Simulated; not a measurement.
# Where the states of ZnInGaO₄ lie

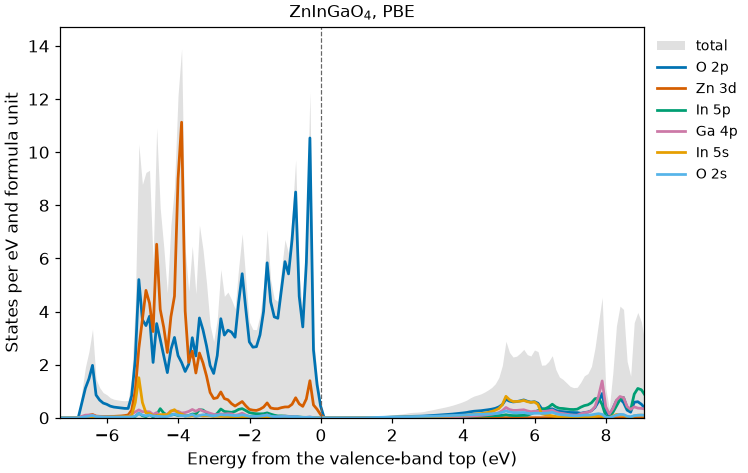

ZnInGaO₄ in the trigonal space group R3m; a = 3.361 Å and c = 26.140 Å. A PBE calculation by the program (a plane-wave cutoff of 420 eV and 8 × 8 × 8 k-points); the density of states was taken on 14 × 14 × 14 k-points. Zero is the top of the valence band. Much of the empty weight without a curve is what the projection leaves unassigned; the run counts them as Zn 4p, though other empty shells have a part in them.

At the top of the valence band, within 1 eV of its edge, the states are mostly O 2p (86 %). The gap is 1.1 eV wide. The tallest filled peak in the plot stands near −3.9 eV and is mostly Zn 3d (62 %) with O 2p (28 %). The upper valence band spans 6.7 eV and holds 34 electrons per formula unit.

With PBE, a closed shell like Zn 3d comes out too close to the valence-band top. PBE as a rule gives too small a gap. The run says nothing on whether this crystal structure is the stable one.

Run time: 83 s on 2 threads of Arm Neoverse V2, shared host (SCF, bands and DOS, PBE, ZnInGaO4, 7 atoms, k-mesh 8×8×8, cutoff 420 eV, dense mesh 14×14×14).
